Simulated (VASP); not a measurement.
# Bands of BiTeI along high-symmetry lines, by element

BiTeI (space group P3m1, No. 156); a = 4.396 Å and c = 7.223 Å. Computed with TB-mBJ in VASP (a plane-wave cutoff of 350 eV and 6 × 6 × 4 k-points). The size of the dots shows how much of each state lies on each element, as shares of the weight projected on atoms.

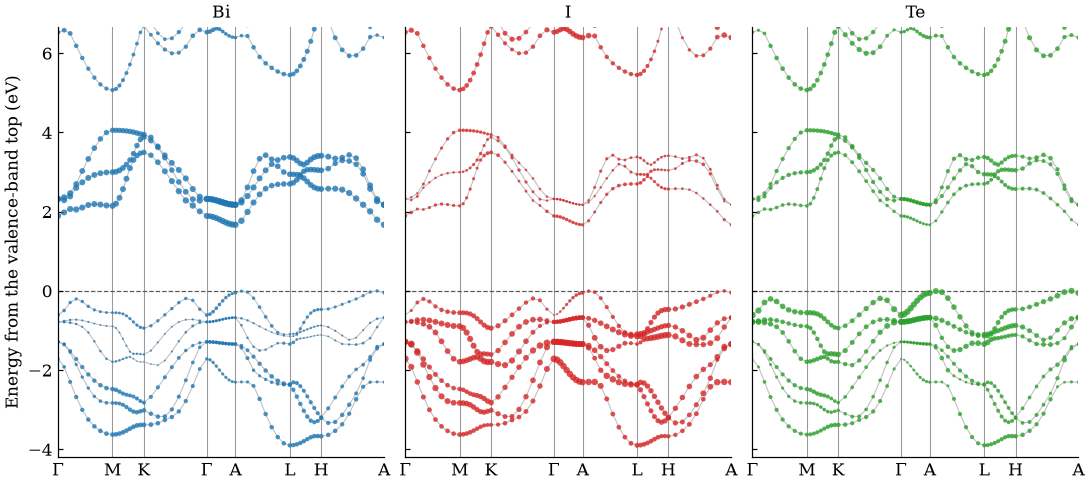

At the valence-band top, between A and H (about 11 % of the way from A), 62 % of the weight lies on Te, 21 % on I and 17 % on Bi. At the conduction-band bottom, at A, 68 % of the weight lies on Bi, 18 % on I and 14 % on Te. Along this path the valence-band top lies between A and H (about 11 % of the way from A) and the conduction-band bottom at A. That makes an indirect gap of 1.67 eV. Vertical transitions start at 1.72 eV, at A. Another maximum, between A and L (about 11 % of the way from A), lies only 6 meV lower. No spin–orbit coupling is included, which for Bi and I changes the bands noticeably.

Measured cost: 5 min on 4 MPI ranks of AMD EPYC 7R43 (Zen 3), shared host (VASP, SCF and bands, TB-mBJ, BiTeI, 3 atoms, k-mesh 6×6×4, cutoff 350 eV).
